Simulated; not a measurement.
## Run report: LuHg, single-point calculation

LuHg (Pm-3m, 2 atoms in the cell), computed with DFT r2SCAN, scalar-relativistic, plane waves, PAW, no spin polarisation.

The structure derives from an entry of the Crystallography Open Database. Figures and captions count atoms from 1; the log counts them from 0 in places.

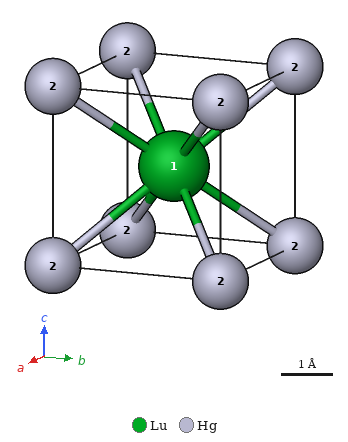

*The structure (ball-and-stick view of the cell of the calculation, seen slightly off an axis; atoms are numbered from 1 in the order of the input).*

Near neighbours in the crystal (not all of them lie inside the picture): Lu has 8 Hg at 3.12 Å; Hg has 8 Lu at 3.12 Å.

Key numbers:

- outcome: converged
- space group (tolerance 0.01 Å): Pm-3m (221)
- electrons treated: 45
- free energy: −28572.5706 eV
- Fermi energy: 16.895 eV
- gap on the k-point mesh: none (metallic)
- pressure: 0.85 GPa
- largest force (length of the vector): under 0.001 eV/Å
- hardware: 1 thread of Arm Neoverse N1, 98 GiB of memory available, shared host
- wall time: 31 s
- peak memory: 0.44 GiB

Notes:

Spin–orbit coupling is left out, which matters for Hg.

Input file:
```yaml
crystal:
  lattice:
    - [3.607, 0.0, 0.0]
    - [0.0, 3.607, 0.0]
    - [0.0, 0.0, 3.607]
  atoms:
    - { symbol: Lu, position: [0.5, 0.5, 0.5] }
    - { symbol: Hg, position: [0.0, 0.0, 0.0] }
basis:
  ecutwfc: 500
  fft_grid_basis: typed
kpoints:
  mp_grid: { grid: [10, 10, 10] }
hamiltonian:
  xc: r2scan
  pseudopotentials: { kind: paw }
scf:
  occupations: { method: gaussian, width: 0.05 }
output:
  forces: true
  stress: true
  eigenvalues: true
  bader: true
  write_density: true
  volumetric_format: npy
```

Launched with:
```bash
dft run input.yaml --threads 1 --pin off --max-ram 2560MiB --backend cpu --events-out ev --progress --plain --runs-dir out
```

Log:
```
Engine: dft, aarch64-unknown-linux-gnu
Pseudopotentials: kind: paw
Pseudopotential: Lu, paw, valence charge 25, recommended cutoff 500 eV (meta_gga), Lu.paw
Pseudopotential: Hg, paw, valence charge 20, recommended cutoff 500 eV (meta_gga), Hg.paw
Functional definition: r2SCAN
  parameter k0 = 0.174
  parameter k1 = 0.065
  parameter a1 = 4.9479
  exchange = r2scan_x(k0 = k0, k1 = k1, a1 = a1)
  correlation = r2scan_c
Crystal: 2 atoms, lattice volume = 46.929 Å³
Basis set: ecut = 500 eV, 1213 PW (Γ), exchange–correlation on 108×108×108 points (64 copies of the dense FFT grid, shifted against one another)
Bands: 27, of which v1, the nominal top of the filled ones, is band 23 counted from 1 (22 counted from 0)
Symmetry: 48 space group operations
Space group: Pm-3m (ITA 221), of the structure as read, at distance tolerance 3.6e-5 Å
k-points: 56 of 1000
Non-local potential: Lu, projectors of the file, l = 0: 3, l = 1: 2, l = 2: 2, l = 3: 3
Non-local potential: Hg, projectors of the file, l = 0: 3, l = 1: 2, l = 2: 2, l = 3: 1
PAW form: soft (Blöchl's): semilocal exchange-correlation on the pseudo side does not see the compensation charge
PAW frozen core: Lu, regenerated for the run's functional (the file was generated under x = pbe(κ = 0.804, μ = 0.2195149727645171), c = pbe(β = 0.06672455060314922))
PAW frozen core: Hg, regenerated for the run's functional (the file was generated under x = pbe(κ = 0.804, μ = 0.2195149727645171), c = pbe(β = 0.06672455060314922))
PAW one-centre angular grid: Lu, 974 points (default); XC on 160 Gauss nodes
PAW one-centre angular grid: Hg, 590 points (default); XC on 160 Gauss nodes
Initial density: superposition of atomic densities (neutral atoms: chi_scale 0, normalization atom), corrected by the library's trained network
Initial wavefunctions: pseudopotential atomic-orbital guess
Functional: x = r2scan, c = r2scan; τ floored in thin density (d = 2e-4 eV/Å³)
SCF iter   1: F=—  HF=-28572.581631 eV  |F-HF|=—  |Δ(HF+E_count)|=         —  Δρ=9.67e-3  dr2=3.90e-2  dr2_τ=1.81e-2  ethr=1.77e-3  ⟨swp⟩=5.1  Hψ=7478  notcnv=0
preconditioner: auto → Kerker (q_TF=auto, 2.709 Å⁻¹)  [metal: Δε(μ)=0.043 eV  Ē_g=13.099 eV  σ=0.050 eV  W_gap=0.43  n_scr=18 (ndim 8)  ℏωp=32.1 eV  f_vac=0.000  D(μ)=1.18/eV (n_scr^D=6)]
SCF iter   2: F=—  HF=-28572.583576 eV  |F-HF|=—  |Δ(HF+E_count)|=   1.94e-3  Δρ=6.35e-3  dr2=2.14e-2  dr2_τ=3.31e-3  ethr=8.66e-5  ⟨swp⟩=3.1  Hψ=4527  notcnv=0  defer=20
SCF iter   3: F=—  HF=-28572.571769 eV  |F-HF|=—  |Δ(HF+E_count)|=   1.18e-2  Δρ=3.89e-3  dr2=9.99e-3  dr2_τ=3.82e-4  ethr=4.76e-5  ⟨swp⟩=2.9  Hψ=3109  notcnv=0  defer=20
SCF iter   4: F=—  HF=-28572.570533 eV  |F-HF|=—  |Δ(HF+E_count)|=   1.24e-3  Δρ=8.72e-4  dr2=6.08e-4  dr2_τ=4.16e-5  ethr=2.22e-5  ⟨swp⟩=2.0  Hψ=2435  notcnv=0  defer=20
SCF iter   5: F=—  HF=-28572.570569 eV  |F-HF|=—  |Δ(HF+E_count)|=   3.63e-5  Δρ=2.95e-4  dr2=6.14e-5  dr2_τ=9.03e-7  ethr=1.35e-6  ⟨swp⟩=2.1  Hψ=2527  notcnv=0  defer=20
SCF iter   6: F=—  HF=-28572.570552 eV  |F-HF|=—  |Δ(HF+E_count)|=   1.72e-5  Δρ=1.12e-4  dr2=4.49e-6  dr2_τ=5.27e-7  ethr=1.36e-7  ⟨swp⟩=3.3  Hψ=3560  notcnv=0  defer=20
SCF iter   7: F=—  HF=-28572.570552 eV  |F-HF|=—  |Δ(HF+E_count)|=   1.20e-7  Δρ=2.39e-5  dr2=3.75e-7  dr2_τ=6.58e-8  ethr=9.97e-9  ⟨swp⟩=2.1  Hψ=2771  notcnv=0  defer=20
SCF iter   8: F=-28572.570552 eV  HF=-28572.570552 eV  |F-HF|=4.31e-8  |Δ(HF+E_count)|=   9.99e-8  Δρ=1.06e-5  dr2=5.03e-8  dr2_τ=4.89e-9  ethr=2.22e-10  ⟨swp⟩=9.6  Hψ=9143  notcnv=0
SCF 1 converged in 8 iterations: F = -28572.570552 eV  dr2 = 5.03e-8
  greatest PAW one-centre occupation: 1.002 electrons in one spin orbital (limit 2), on the Hg atom at site 1 (counted from 0), in its partial waves of l = 0
SCF converged after 8 iterations
Free energy (F): -28572.570552 eV
Harris-Foulkes:  -28572.570552 eV  (|F-HF|=4.31e-8)
Internal energy: -28572.568859 eV  (E = F + TS)
E sigma→0 (E₀):  -28572.569705 eV
Entropy (-TS):   -0.001693 eV (-0.847 meV/atom)
Fermi energy:    16.894848 eV
--- Per-component energies (eV) ---
  E_band       = -341.706150
  E_kinetic    = 1022.539120
  E_local      = -8744.198671  (includes V_loc(G=0)·N_el)
  E_nonlocal   = 640.036305
  E_hartree    = 3690.940323
  E_xc         = -424.334620
  E_vxc        = -584.891361  (∫ρ·V_xc dr)
  E_paw        = -17352.331296  (= ΣΔE_a)
  E_vpaw       = -93.580471  (= ΣTr[D̂ρ^β])
  E_aug_tail   = 0.000406  (compensation charges beyond the density's cutoff)
  E_vtau       = 36.506514  (kinetic-family band-sum trace: ∫τ·v_τ [+ j·A + Jᵃ·Aᵃ] dr)
  E_ewald      = -7405.749020
  E_core_change = 0.528595  (= ΣΔE_core)
  E_smearing   = -0.001693  (= −TS)
  E_closure    = -0.000000  (closes the sum)
  Σ components = -28572.570552   (vs F -28572.570552, Δ=0.00e0)
--- Forces (eV/Å), atoms counted from 1 ---
  atom   1  Lu    -0.00000000    -0.00000000    -0.00000000
  atom   2  Hg    -0.00000000     0.00000000    -0.00000000
  max |Σ_I F_I| component: 1.20e-29 eV/Å
--- Stress (GPa, compression-positive) ---
        0.848600       0.000000       0.000000
        0.000000       0.848600      -0.000000
        0.000000      -0.000000       0.848600
  P = ⅓ Tr σ = 0.8486 GPa (8.486 kbar)
--- Band table (eV; the first three rows and the last of 56) ---
  k-point 0: bands = ["-101.3052", "-49.0791", "-49.0791", "-49.0791", "-41.8425", "-11.7895", "-11.7895", "-11.7895", "7.5396", "8.3443", "8.3443", "9.0696", "9.0696", "9.0696", "11.0377", "11.0377", "11.0377", "11.0458", "11.0458", "11.0458", "11.0637", "17.4445", "17.4445", "21.4530", "21.4530", "21.4530", "21.5295"]
  k-point 1: bands = ["-101.3052", "-49.0796", "-49.0791", "-49.0791", "-41.8419", "-11.8074", "-11.7882", "-11.7882", "7.6970", "8.3592", "8.4040", "9.0509", "9.0509", "9.0729", "11.0403", "11.0403", "11.0404", "11.0420", "11.0501", "11.0501", "11.0681", "17.2978", "17.4147", "20.3808", "20.3808", "20.7800", "21.4976"]
  k-point 2: bands = ["-101.3052", "-49.0807", "-49.0790", "-49.0790", "-41.8404", "-11.8539", "-11.7850", "-11.7850", "8.1125", "8.3986", "8.6146", "9.0031", "9.0031", "9.0815", "11.0331", "11.0467", "11.0467", "11.0475", "11.0613", "11.0613", "11.0798", "16.4931", "17.3350", "19.4565", "19.4565", "20.3181", "21.4146"]
  k-point 55: bands = ["-101.3051", "-49.0828", "-49.0828", "-49.0828", "-41.8259", "-11.9276", "-11.9276", "-11.9276", "8.6046", "8.6046", "8.6046", "9.5540", "9.5540", "10.9684", "11.0391", "11.0391", "11.0391", "11.0661", "11.0661", "11.0661", "14.6119", "14.6119", "14.6119", "15.1395", "22.3636", "22.3636", "22.3636"]
--- Bader charges: 2 sites ---
  site symbol  charge [e]  shift [e]
     0     Lu      1.5996     0.0000
     1     Hg     -1.5996     0.0000
  estimated error of the sums over rays = 2.1e-4 e
```

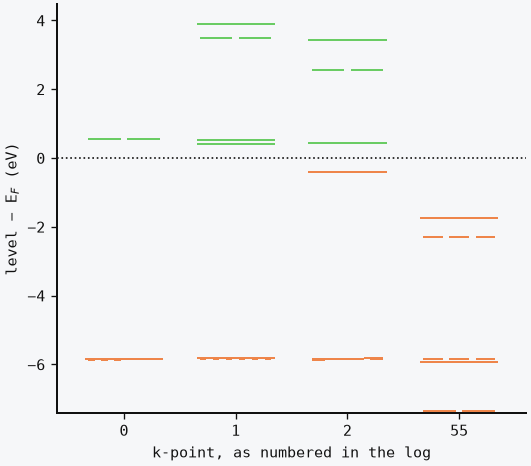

*Kohn–Sham levels near the Fermi level (dotted) at the few k-points that the log prints; levels within 0.02 eV of each other stand side by side.*

The system is metallic on the full mesh.
